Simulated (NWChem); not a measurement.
# CH5N (SMILES CN): PBE0/MINI

Wanted: a structure relaxation of CH5N. 

The results are computed with NWChem 7.3.0.

**The experiment to reproduce.**

From NIST CCCBDB, for the gas: dipole moment 1.31 D.

The runs below try to reproduce these values; the comparison stands at the end.

### 1 The system as given

The species is CH5N (7 atoms), typed as a singlet with charge 0. As SMILES, `CN`. Geometry: relaxed at PBE0-D4/def2-TZVP. The run starts from this shape.

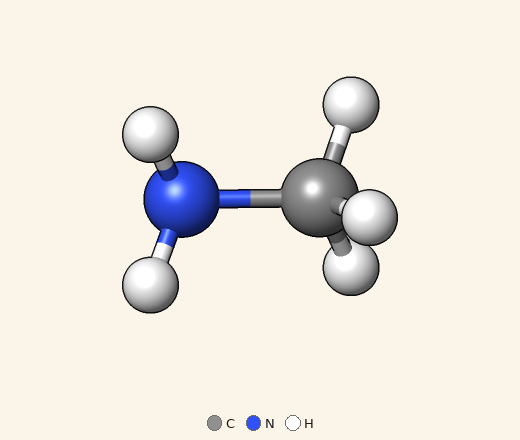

The structure, seen from a chosen angle (carbon grey, nitrogen blue, hydrogen white).

### 2 A structure relaxation at PBE0/MINI

mymol.nw

```
start mymol
memory 2200 mb

geometry
  C    -0.473800   -0.138400   -0.281500
  N     0.801600    0.390900    0.170500
  H    -0.984400   -0.806400    0.427500
  H    -0.327200   -0.690700   -1.212500
  H    -1.150500    0.689300   -0.505500
  H     1.448000   -0.360600    0.373500
  H     0.686300    0.915800    1.027900
end

basis spherical bse
  * library MINI
end

dft
  xc pbe0
  grid fine
  convergence energy 1e-08
  maxiter 100
  mulliken
  noprint "final vectors analysis"
end

driver
  tight
  maxiter 40
end

task dft optimize
```

Command:

```bash
$ nwchem mymol.nw > mymol.out
```

What it wrote:

```text
Northwest Computational Chemistry Package (NWChem) 7.3.0
             --------------------------------------------------------

           Job information
           ---------------

    nwchem branch   = 7.3.0
    use scalapack   = T
    input           = mymol.nw
    prefix          = mymol.
    data base       = ./mymol.db
    status          = startup
    nproc           =        1

           Memory information
           ------------------

    heap     =     72089596 doubles =      550.0 Mbytes
    stack    =     72089601 doubles =      550.0 Mbytes
    global   =    144179200 doubles =     1100.0 Mbytes (distinct from heap & stack)
    total    =    288358397 doubles =     2200.0 Mbytes
    verify   = yes
    hardfail = no

           Directory information
           ---------------------

  0 permanent = .
  0 scratch   = .

                                NWChem Input Module
                                -------------------

 Scaling coordinates for geometry "geometry" by  1.889725989
 (inverse scale =  0.529177249)

 CS  symmetry detected

          ------
          auto-z
          ------
  no constraints, skipping    0.0000000000000000
  no constraints, skipping    0.0000000000000000

                             Geometry "geometry" -> ""
                             -------------------------

[... 444 lines left out ...]
          Convergence on density requested:  1.00D-05
[... 389 lines left out ...]
          Convergence on energy requested:  1.00D-08
[... 337 lines left out ...]
          Spatial weights used:  Erf1
[... 329 lines left out ...]
    Exchange-Corr. energy =      -13.618749225822
[... 378 lines left out ...]
 new step= 3.83                   predicted energy=    -94.983496
[... 403 lines left out ...]
          Convergence on density requested:  1.00D-05
[... 333 lines left out ...]
@    4     -94.98344725 -1.0D-04  0.00105  0.00041  0.00803  0.02507      4.1
[... 398 lines left out ...]
   convergence    iter        energy       DeltaE   RMS-Dens  Diis-err    time
[... 313 lines left out ...]
           Coulomb energy =       83.601983169792
[... 375 lines left out ...]
         Total DFT energy =      -94.983458631948
[... 314 lines left out ...]
          total energy or number of iterations.
[... 375 lines left out ...]
          Convergence Information
[... 360 lines left out ...]
            Nuclear Dipole moment (a.u.)
[... 5 lines left out ...]
      Symmetry information
      --------------------

 Group name             Cs
 Group number              2
 Group order               2
 No. of unique centers     5

      Symmetry unique atoms

     1    2    3    4    6

                Final and change from initial internal coordinates
                --------------------------------------------------

                                Z-matrix (autoz)
                                --------

 Units are Angstrom for bonds and degrees for angles

      Type          Name      I     J     K     L     M      Value       Change
      ----------- --------  ----- ----- ----- ----- ----- ---------- ----------
    1 Stretch                  1     2                       1.53755    0.08459
    2 Stretch                  1     3                       1.20796    0.10813
    3 Stretch                  1     4                       1.19730    0.10494
[... 17 lines of this table left out ...]
   21 Torsion                  5     1     2     7         -67.94952   -5.39884

 ==============================================================================
                                internuclear distances
 ------------------------------------------------------------------------------
       center one      |      center two      | atomic units |  angstroms
 ------------------------------------------------------------------------------
    2 N                |   1 C                |     2.90556  |     1.53755
 ------------------------------------------------------------------------------
                         number of included internuclear distances:          1
 ==============================================================================

 Task  times  cpu:        6.1s     wall:        6.1s
 Total times  cpu:        6.1s     wall:        6.1s
```

Run time: 6.6 s. Hardware: 1 thread of Intel Xeon 6975P-C (Granite Rapids), shared host; peak memory 0.12 GiB.

Step by step:

```csv
step,energy from the first frame kept (eV),largest force (eV/Å)
0,0.0000,4.4547
1,-1.0309,0.8437
2,-1.0662,0.5611
3,-1.0842,0.2600
4,-1.0870,0.0588
5,-1.0873,0.0252
6,-1.0873,0.0039
7,-1.0873,0.0013
8,-1.0873,0.0001
9,-1.0873,0.0001
```

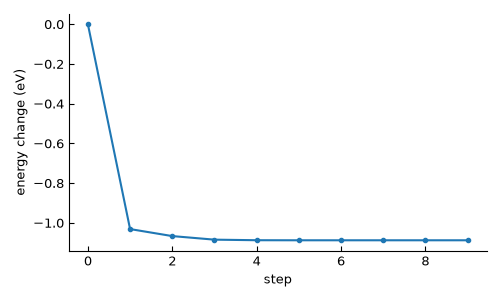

Energy along the run.

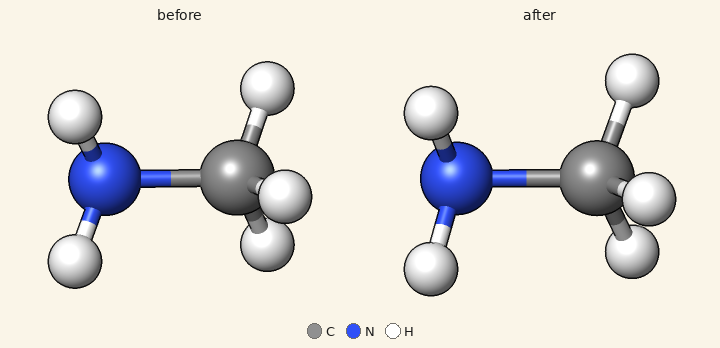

Before and after, at one scale.

After the run. Bond lengths: C1–N2 1.538 Å, C1–H3 1.208 Å, C1–H4 1.197 Å, C1–H5 1.197 Å, N2–H6 1.122 Å, N2–H7 1.122 Å. Angles: C1–N2–H6 104.9°, C1–N2–H7 104.9°, N2–C1–H3 117.8°, N2–C1–H4 109.1°, N2–C1–H5 109.1°, H6–N2–H7 102.8°, H3–C1–H4 106.9°, H3–C1–H5 106.9°, H4–C1–H5 106.7°.

### 3 Outcome

At PBE0/MINI:

| quantity | value |
| --- | --- |
| total energy at the end | -94.98346 Eh |
| dipole moment | 1.78 D |

What this shows: At the final geometry: Bond lengths: C1–N2 1.538 Å, C1–H3 1.208 Å, C1–H4 1.197 Å, C1–H5 1.197 Å, N2–H6 1.122 Å, N2–H7 1.122 Å. Angles: C1–N2–H6 104.9°, C1–N2–H7 104.9°, N2–C1–H3 117.8°, N2–C1–H4 109.1°, N2–C1–H5 109.1°, H6–N2–H7 102.8°, H3–C1–H4 106.9°, H3–C1–H5 106.9°, H4–C1–H5 106.7°. The optimisation took 10 steps and changed the energy by -1.087 eV. Experiment gives 1.31 D for the dipole moment (NIST CCCBDB), so the computed value is 0.47 D (36 %) too high.
